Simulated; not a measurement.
# Si22H30 ring rod (CH30Si21): charged states by level of theory, part 2 of 3

Aim: the energy of removing and adding an electron for Si22H30 ring rod (CH30Si21), by energy differences, and how well orbital energies stand in for it.

Gaussian basis; as each input shows.

## (10) Relaxing the charge +1 doublet

in.yaml reads:

```yaml
crystal:
  periodic: [false, false, false]
  atoms:
    - {symbol: C, position_ang: [-2.719291, -0.266201, -2.478947]}
    - {symbol: Si, position_ang: [-3.080644, -0.361731, 2.691719]}
    - {symbol: Si, position_ang: [-0.441715, -0.354711, -5.207777]}
    - {symbol: Si, position_ang: [-0.411129, -2.996099, -2.523605]}
    - {symbol: Si, position_ang: [-0.296996, -0.343638, 0.050796]}
    - {symbol: Si, position_ang: [2.427537, -0.362590, -2.616917]}
    - {symbol: Si, position_ang: [-0.350278, -3.091778, 2.703732]}
    - {symbol: Si, position_ang: [-0.372958, -0.365498, 5.418988]}
    - {symbol: Si, position_ang: [2.357751, -0.346642, 2.745237]}
    - {symbol: Si, position_ang: [-0.317809, 2.344418, -2.665654]}
    - {symbol: Si, position_ang: [2.370485, 2.398747, 0.059931]}
    - {symbol: Si, position_ang: [-0.403776, 2.381605, 2.732999]}
    - {symbol: Si, position_ang: [-1.818916, -1.474231, -3.651449]}
    - {symbol: Si, position_ang: [-1.693809, -1.712604, 1.355531]}
    - {symbol: Si, position_ang: [-1.673828, 0.901546, -1.391009]}
    - {symbol: Si, position_ang: [-1.750025, 0.997727, 4.078929]}
    - {symbol: Si, position_ang: [1.065968, 0.979403, -3.992279]}
    - {symbol: Si, position_ang: [1.092187, -1.725390, -1.241339]}
    - {symbol: Si, position_ang: [1.008507, 1.044358, 1.416290]}
    - {symbol: Si, position_ang: [3.759193, 1.036452, -1.268685]}
    - {symbol: Si, position_ang: [0.997903, -1.732182, 4.075864]}
    - {symbol: Si, position_ang: [0.975355, 3.738269, -1.280424]}
    - {symbol: H, position_ang: [-3.401426, 0.360058, -3.095789]}
    - {symbol: H, position_ang: [-3.365768, -0.867517, -1.801278]}
    - {symbol: H, position_ang: [-3.948624, 0.500818, 1.808347]}
    - {symbol: H, position_ang: [-3.985338, -1.223417, 3.538640]}
    - {symbol: H, position_ang: [-1.265148, 0.525117, -6.117915]}
    - {symbol: H, position_ang: [0.271762, -1.377937, -6.056717]}
    - {symbol: H, position_ang: [-1.196539, -3.918922, -1.624196]}
    - {symbol: H, position_ang: [0.306273, -3.836904, -3.551142]}
    - {symbol: H, position_ang: [3.305256, -1.226259, -3.494418]}
    - {symbol: H, position_ang: [-1.205791, -3.989866, 3.563488]}
    - {symbol: H, position_ang: [0.517757, -3.962225, 1.829100]}
    - {symbol: H, position_ang: [-1.233851, -1.226016, 6.311216]}
    - {symbol: H, position_ang: [0.493123, 0.502241, 6.299239]}
    - {symbol: H, position_ang: [3.235065, -1.178511, 1.842436]}
    - {symbol: H, position_ang: [3.251932, 0.493987, 3.623961]}
    - {symbol: H, position_ang: [-1.180850, 3.181861, -3.584718]}
    - {symbol: H, position_ang: [3.215858, 3.273935, 0.957750]}
    - {symbol: H, position_ang: [-1.268427, 3.221304, 1.825353]}
    - {symbol: H, position_ang: [0.419355, 3.310172, 3.591850]}
    - {symbol: H, position_ang: [-2.856150, -2.262410, -4.418394]}
    - {symbol: H, position_ang: [-2.547251, -2.555612, 0.433785]}
    - {symbol: H, position_ang: [-2.598695, 1.732241, -0.530778]}
    - {symbol: H, position_ang: [-2.638700, 1.838273, 4.967470]}
    - {symbol: H, position_ang: [1.946258, 1.817302, -4.890565]}
    - {symbol: H, position_ang: [1.966057, -2.576543, -0.350640]}
    - {symbol: H, position_ang: [4.650911, 0.209536, -0.375209]}
    - {symbol: H, position_ang: [4.638334, 1.900599, -2.140047]}
    - {symbol: H, position_ang: [1.856694, -2.601181, 4.966487]}
    - {symbol: H, position_ang: [0.090862, 4.585028, -0.398671]}
    - {symbol: H, position_ang: [1.803351, 4.661619, -2.140567]}
basis:
  gaussian: {orbitals: def2-SVP, fitting: {mean_field: def2-universal-jkfit}}
total_charge: 1
magnetization: {spin_polarized: true, initial_magnetization: 1}
hamiltonian: {xc: pbe, dispersion: d4}
scf: {lower_state_search: "off"}
output: {orbitals: {seedname: orbitals}}
relax: {f_tol: 0.03, max_steps: 70}
```

Command:

```sh
$ dft run in.yaml --threads 2 --pin off --events-out ev --progress --plain --max-ram 32768MiB --backend cuda --devices 0, --max-vram 18GiB
```

Log:

```text
Functional definition: PBE
  name "PBE"
  cite "Perdew, Burke & Ernzerhof, Phys. Rev. Lett. 77, 3865 (1996) doi:10.1103/PhysRevLett.77.3865"
  parent pbe
  parameter kappa = 0.804
  parameter beta = 0.06672455060314922
  exchange = pbe_x(kappa = kappa, mu = beta*pi^2/3)
  correlation = pbe_c(beta = beta)
these checks for a lower state are left out or cut short: stability, starts, cluster_reference, orbital_swaps, neighbouring_geometries, increment
3303 factors; integrals over basis functions are off by at most 3.2e-1 eV
mean field evaluation 1: about -166802.4824 eV, gradient 4.4e1 eV
mean field evaluation 2: about -166768.0619 eV, gradient 7.7e1 eV
mean field evaluation 4: about -166810.0356 eV, gradient 2.2e1 eV
mean field evaluation 8: about -166814.5241 eV, gradient 3.6e0 eV
mean field evaluation 16: about -166814.6640 eV, gradient 7.1e-2 eV
mean field evaluation 32: about -166814.6641 eV, gradient 6.9e-6 eV
mean field -166814.66408798 eV, -6130.3258341928 hartree, gradient 6.9e-6 eV, S^2 0.750869; 0 other end points of the search recorded, 0 dependent functions left out
the calculation of the forces begins
reference -166814.66417549 eV, -6130.3258374089 hartree; 165, 164 occupied and 377, 378 virtual orbitals, 3303 factors
relax step   1: F+E_penalty+E_count = -166818.30192828 eV  Δ(F+E_penalty+E_count) = +0.000e0 eV  max|allowed force component| = 6.152e-1 eV/Å  Δτ_max = 0.0000 Å  (29 SCF iters, accepted)
these checks for a lower state are left out or cut short: stability, starts, cluster_reference, orbital_swaps, neighbouring_geometries, increment
3303 factors; integrals over basis functions are off by at most 3.2e-1 eV
mean field -166814.77579733 eV, -6130.3299394356 hartree, gradient 6.7e-6 eV, S^2 0.751094; 0 other end points of the search recorded, 0 dependent functions left out
the calculation of the forces begins
reference -166814.77588457 eV, -6130.3299426416 hartree; 165, 164 occupied and 377, 378 virtual orbitals, 3303 factors
relax step   2: F+E_penalty+E_count = -166818.42832783 eV  Δ(F+E_penalty+E_count) = -1.264e-1 eV  max|allowed force component| = 2.456e-1 eV/Å  Δτ_max = 0.1883 Å  (29 SCF iters, accepted)
these checks for a lower state are left out or cut short: stability, starts, cluster_reference, orbital_swaps, neighbouring_geometries, increment
3303 factors; integrals over basis functions are off by at most 3.2e-1 eV
mean field -166814.83017733 eV, -6130.3319378638 hartree, gradient 2.2e-6 eV, S^2 0.751167; 0 other end points of the search recorded, 0 dependent functions left out
the calculation of the forces begins
reference -166814.83026470 eV, -6130.3319410745 hartree; 165, 164 occupied and 377, 378 virtual orbitals, 3303 factors
relax step   3: F+E_penalty+E_count = -166818.47705083 eV  Δ(F+E_penalty+E_count) = -4.872e-2 eV  max|allowed force component| = 1.575e-1 eV/Å  Δτ_max = 0.0571 Å  (29 SCF iters, accepted)
these checks for a lower state are left out or cut short: stability, starts, cluster_reference, orbital_swaps, neighbouring_geometries, increment
3303 factors; integrals over basis functions are off by at most 3.2e-1 eV
mean field -166814.81402787 eV, -6130.3313443822 hartree, gradient 2.7e-6 eV, S^2 0.751395; 0 other end points of the search recorded, 0 dependent functions left out
the calculation of the forces begins
reference -166814.81411531 eV, -6130.3313475955 hartree; 165, 164 occupied and 377, 378 virtual orbitals, 3303 factors
relax step   4: F+E_penalty+E_count = -166818.47337013 eV  Δ(F+E_penalty+E_count) = +3.681e-3 eV  max|allowed force component| = 2.824e-1 eV/Å  Δτ_max = 0.1752 Å  (30 SCF iters, rejected (line search))
these checks for a lower state are left out or cut short: stability, starts, cluster_reference, orbital_swaps, neighbouring_geometries, increment
3303 factors; integrals over basis functions are off by at most 3.2e-1 eV
mean field evaluation 64: about -166814.8396 eV, gradient 1.5e-6 eV
mean field -166814.83961188 eV, -6130.3322845773 hartree, gradient 2.0e-6 eV, S^2 0.751340; 0 other end points of the search recorded, 0 dependent functions left out
the calculation of the forces begins
reference -166814.83969927 eV, -6130.3322877887 hartree; 165, 164 occupied and 377, 378 virtual orbitals, 3303 factors
relax step   5: F+E_penalty+E_count = -166818.49708546 eV  Δ(F+E_penalty+E_count) = -2.003e-2 eV  max|allowed force component| = 6.930e-2 eV/Å  Δτ_max = 0.0788 Å  (29 SCF iters, accepted)
these checks for a lower state are left out or cut short: stability, starts, cluster_reference, orbital_swaps, neighbouring_geometries, increment
3303 factors; integrals over basis functions are off by at most 3.2e-1 eV
mean field -166814.83946783 eV, -6130.3322792836 hartree, gradient 2.3e-6 eV, S^2 0.751428; 0 other end points of the search recorded, 0 dependent functions left out
the calculation of the forces begins
reference -166814.83955518 eV, -6130.3322824934 hartree; 165, 164 occupied and 377, 378 virtual orbitals, 3303 factors
relax step   6: F+E_penalty+E_count = -166818.50322251 eV  Δ(F+E_penalty+E_count) = -6.137e-3 eV  max|allowed force component| = 8.485e-2 eV/Å  Δτ_max = 0.0523 Å  (28 SCF iters, accepted)
these checks for a lower state are left out or cut short: stability, starts, cluster_reference, orbital_swaps, neighbouring_geometries, increment
3303 factors; integrals over basis functions are off by at most 3.2e-1 eV
mean field -166814.83937678 eV, -6130.3322759373 hartree, gradient 1.7e-6 eV, S^2 0.751564; 0 other end points of the search recorded, 0 dependent functions left out
the calculation of the forces begins
reference -166814.83946402 eV, -6130.3322791436 hartree; 165, 164 occupied and 377, 378 virtual orbitals, 3303 factors
relax step   7: F+E_penalty+E_count = -166818.51134087 eV  Δ(F+E_penalty+E_count) = -8.118e-3 eV  max|allowed force component| = 1.150e-1 eV/Å  Δτ_max = 0.0824 Å  (27 SCF iters, accepted)
these checks for a lower state are left out or cut short: stability, starts, cluster_reference, orbital_swaps, neighbouring_geometries, increment
3303 factors; integrals over basis functions are off by at most 3.2e-1 eV
mean field -166814.84507235 eV, -6130.3324852456 hartree, gradient 6.7e-6 eV, S^2 0.751671; 0 other end points of the search recorded, 0 dependent functions left out
the calculation of the forces begins
reference -166814.84515958 eV, -6130.3324884514 hartree; 165, 164 occupied and 377, 378 virtual orbitals, 3303 factors
relax step   8: F+E_penalty+E_count = -166818.51855248 eV  Δ(F+E_penalty+E_count) = -7.212e-3 eV  max|allowed force component| = 7.993e-2 eV/Å  Δτ_max = 0.0603 Å  (23 SCF iters, accepted)
these checks for a lower state are left out or cut short: stability, starts, cluster_reference, orbital_swaps, neighbouring_geometries, increment
3303 factors; integrals over basis functions are off by at most 3.2e-1 eV
mean field evaluation 96: about -166814.8490 eV, gradient 3.3e-6 eV
mean field -166814.84897331 eV, -6130.3326286035 hartree, gradient 3.3e-6 eV, S^2 0.751752; 0 other end points of the search recorded, 0 dependent functions left out
the calculation of the forces begins
reference -166814.84906059 eV, -6130.3326318111 hartree; 165, 164 occupied and 377, 378 virtual orbitals, 3303 factors
relax step   9: F+E_penalty+E_count = -166818.52155636 eV  Δ(F+E_penalty+E_count) = -3.004e-3 eV  max|allowed force component| = 7.140e-2 eV/Å  Δτ_max = 0.0788 Å  (24 SCF iters, accepted)
these checks for a lower state are left out or cut short: stability, starts, cluster_reference, orbital_swaps, neighbouring_geometries, increment
3303 factors; integrals over basis functions are off by at most 3.2e-1 eV
mean field -166814.85507701 eV, -6130.3328529102 hartree, gradient 3.0e-6 eV, S^2 0.751740; 0 other end points of the search recorded, 0 dependent functions left out
the calculation of the forces begins
reference -166814.85516437 eV, -6130.3328561205 hartree; 165, 164 occupied and 377, 378 virtual orbitals, 3303 factors
relax step  10: F+E_penalty+E_count = -166818.52443945 eV  Δ(F+E_penalty+E_count) = -2.883e-3 eV  max|allowed force component| = 4.968e-2 eV/Å  Δτ_max = 0.0295 Å  (22 SCF iters, accepted)
these checks for a lower state are left out or cut short: stability, starts, cluster_reference, orbital_swaps, neighbouring_geometries, increment
3303 factors; integrals over basis functions are off by at most 3.2e-1 eV
mean field -166814.85436402 eV, -6130.3328267085 hartree, gradient 2.8e-6 eV, S^2 0.751733; 0 other end points of the search recorded, 0 dependent functions left out
the calculation of the forces begins
reference -166814.85445139 eV, -6130.3328299190 hartree; 165, 164 occupied and 377, 378 virtual orbitals, 3303 factors
relax step  11: F+E_penalty+E_count = -166818.52583922 eV  Δ(F+E_penalty+E_count) = -1.400e-3 eV  max|allowed force component| = 2.122e-2 eV/Å  Δτ_max = 0.0140 Å  (22 SCF iters, accepted)
Total energy: -166818.52592658 eV, -6130.4677541437 hartree
Atom 0 at    -2.713344    -0.348892    -2.389679 Å, force     0.016472    -0.007325     0.010836 eV/Å
Atom 1 at    -3.135902    -0.210791     2.633227 Å, force    -0.006751     0.000619    -0.007003 eV/Å
Atom 2 at    -0.494754    -0.433917    -5.145069 Å, force    -0.008192     0.002234     0.000032 eV/Å
Atom 3 at    -0.358368    -3.063363    -2.417370 Å, force    -0.001880     0.002894     0.014679 eV/Å
Atom 4 at    -0.080009    -0.316973     0.056984 Å, force    -0.000686     0.007513    -0.008280 eV/Å
Atom 5 at     2.484557    -0.338701    -2.649588 Å, force     0.004162    -0.002035    -0.000472 eV/Å
Atom 6 at    -0.376032    -2.977675     2.463908 Å, force    -0.009831    -0.002355    -0.013950 eV/Å
Atom 7 at    -0.417551    -0.409058     5.354988 Å, force    -0.011863    -0.004524    -0.000524 eV/Å
Atom 8 at     2.422639    -0.334299     2.775214 Å, force     0.010886     0.001847    -0.001133 eV/Å
Atom 9 at    -0.297807     2.276953    -2.536758 Å, force    -0.021219     0.004607    -0.014889 eV/Å
Atom 10 at     2.466437     2.410520     0.079658 Å, force    -0.002807     0.002072    -0.000877 eV/Å
Atom 11 at    -0.406512     2.440264     2.734298 Å, force    -0.001538     0.002612    -0.001614 eV/Å
Atom 12 at    -1.802669    -1.575958    -3.547730 Å, force    -0.009268    -0.011872    -0.004599 eV/Å
Atom 13 at    -1.791481    -1.523688     1.217266 Å, force    -0.006308    -0.000054     0.006178 eV/Å
Atom 14 at    -1.708039     0.805263    -1.281310 Å, force    -0.004554    -0.004401     0.007122 eV/Å
Atom 15 at    -1.753265     1.043526     4.065309 Å, force     0.001170     0.009783     0.003423 eV/Å
Atom 16 at     1.008012     0.938682    -3.961133 Å, force    -0.003114    -0.000313    -0.005360 eV/Å
Atom 17 at     1.215649    -1.756819    -1.255951 Å, force     0.004604    -0.001663     0.009506 eV/Å
Atom 18 at     1.073058     1.108789     1.483449 Å, force     0.003873    -0.006889    -0.002796 eV/Å
Atom 19 at     3.819416     1.042251    -1.282194 Å, force     0.009745    -0.004040     0.006011 eV/Å
Atom 20 at     0.945254    -1.733739     3.958701 Å, force     0.018686    -0.008187     0.017843 eV/Å
Atom 21 at     0.984459     3.719024    -1.197718 Å, force     0.002914     0.009408     0.003431 eV/Å
Atom 22 at    -3.351332     0.301335    -3.030910 Å, force    -0.000442     0.005810    -0.004357 eV/Å
Atom 23 at    -3.414312    -0.923698    -1.745304 Å, force    -0.001275     0.004387    -0.003130 eV/Å
Atom 24 at    -4.033302     0.660661     1.795796 Å, force     0.000887     0.000166     0.005555 eV/Å
Atom 25 at    -3.976792    -1.186206     3.417030 Å, force     0.000996     0.001400    -0.000797 eV/Å
Atom 26 at    -1.360077     0.439304    -6.016596 Å, force     0.000709    -0.003921     0.000001 eV/Å
Atom 27 at     0.252812    -1.428545    -5.992057 Å, force     0.001009     0.002782     0.002743 eV/Å
Atom 28 at    -1.086603    -3.936450    -1.427224 Å, force     0.004235     0.000468    -0.004303 eV/Å
Atom 29 at     0.342022    -3.930524    -3.429427 Å, force    -0.003517     0.005575     0.001079 eV/Å
Atom 30 at     3.342221    -1.195547    -3.547822 Å, force     0.004104     0.007365     0.000871 eV/Å
Atom 31 at    -1.347678    -3.862226     3.210401 Å, force     0.008296     0.004048    -0.004218 eV/Å
Atom 32 at     0.425797    -3.799587     1.491132 Å, force     0.003267     0.003212     0.010663 eV/Å
Atom 33 at    -1.303658    -1.301229     6.183016 Å, force    -0.000593     0.001483    -0.002891 eV/Å
Atom 34 at     0.471456     0.405024     6.258222 Å, force     0.000264    -0.008466    -0.005080 eV/Å
Atom 35 at     3.307876    -1.112619     1.838076 Å, force    -0.002812     0.002807     0.004361 eV/Å
Atom 36 at     3.267162     0.486054     3.713808 Å, force    -0.007503    -0.006418    -0.003886 eV/Å
Atom 37 at    -1.346712     3.038258    -3.325987 Å, force     0.016963    -0.005504     0.010918 eV/Å
Atom 38 at     3.307474     3.273122     0.988769 Å, force    -0.000308    -0.005835    -0.006517 eV/Å
Atom 39 at    -1.248383     3.229268     1.764939 Å, force    -0.001927     0.001081     0.005222 eV/Å
Atom 40 at     0.405214     3.388597     3.576539 Å, force     0.001020    -0.006296    -0.005448 eV/Å
Atom 41 at    -2.848951    -2.395249    -4.259947 Å, force    -0.000115     0.005279     0.000404 eV/Å
Atom 42 at    -2.587375    -2.293698     0.193148 Å, force     0.000761     0.003609     0.002151 eV/Å
Atom 43 at    -2.597949     1.591457    -0.353452 Å, force     0.003036     0.000706    -0.002843 eV/Å
Atom 44 at    -2.624715     1.878998     4.969827 Å, force    -0.003205    -0.003643    -0.003848 eV/Å
Atom 45 at     1.798614     1.861414    -4.857199 Å, force     0.001037    -0.004778     0.001736 eV/Å
Atom 46 at     2.130279    -2.524470    -0.333261 Å, force     0.002275     0.004760    -0.003323 eV/Å
Atom 47 at     4.708998     0.203237    -0.402850 Å, force     0.000890    -0.000118    -0.004957 eV/Å
Atom 48 at     4.667131     1.935628    -2.150517 Å, force    -0.000299    -0.001271    -0.000504 eV/Å
Atom 49 at     1.738761    -2.724638     4.778238 Å, force    -0.004231     0.006856    -0.007466 eV/Å
Atom 50 at     0.111417     4.570405    -0.316442 Å, force    -0.001204     0.000399    -0.005742 eV/Å
Atom 51 at     1.766861     4.590525    -2.148437 Å, force    -0.006821    -0.005870     0.006043 eV/Å
Dipole moment:    -0.269388    -0.007509     0.054204 e Å
Checks for a lower state left out: stability, starts, cluster_reference, orbital_swaps, neighbouring_geometries, increment
```

It took 69 s on 1 × H100 (card shared with other runs) with 2 threads of AMD EPYC 7R13, shared host; peak host memory 1.2 GiB.

The steps of the relaxation: (the energy doesn't fall at every step)

| step | energy from step 1 (eV) | largest force component (eV/Å) |
| --- | --- | --- |
| 1 | 0.0000 | 0.6152 |
| 2 | -0.1264 | 0.2456 |
| 3 | -0.1751 | 0.1575 |
| 4 | -0.1714 | 0.2824 |
| 5 | -0.1952 | 0.0693 |
| 6 | -0.2013 | 0.0849 |
| 7 | -0.2094 | 0.1150 |
| 8 | -0.2166 | 0.0799 |
| 9 | -0.2196 | 0.0714 |
| 10 | -0.2225 | 0.0497 |
| 11 | -0.2239 | 0.0212 |

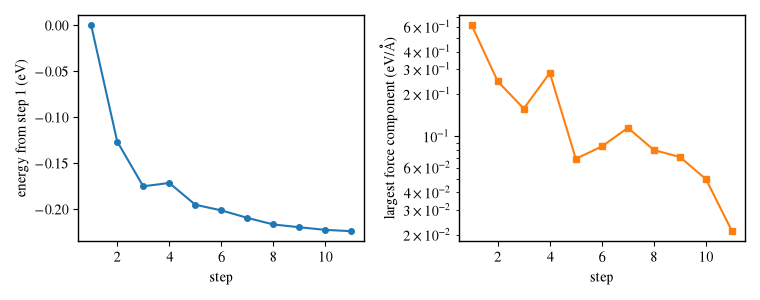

Energy and largest force along the relaxation.

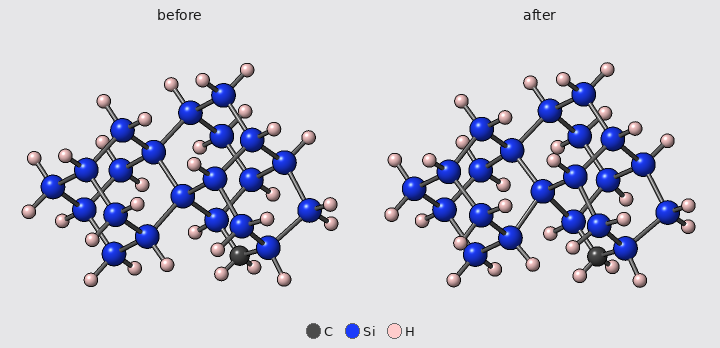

Before and after, at one scale.

Distances of close pairs at the start and the end, largest changes first:

| bond | before (Å) | after (Å) | change (Å) |
| --- | --- | --- | --- |
| Si5–Si14 | 2.351 | 2.394 | +0.043 |
| Si10–Si15 | 2.355 | 2.394 | +0.039 |
| Si5–Si15 | 2.351 | 2.388 | +0.037 |
| Si7–Si14 | 2.350 | 2.382 | +0.031 |
| Si5–Si19 | 2.344 | 2.323 | -0.021 |
| C1–Si15 | 1.908 | 1.890 | -0.018 |
| Si11–Si19 | 2.351 | 2.368 | +0.016 |
| Si9–Si19 | 2.350 | 2.361 | +0.011 |

[end of part 2 of 3]
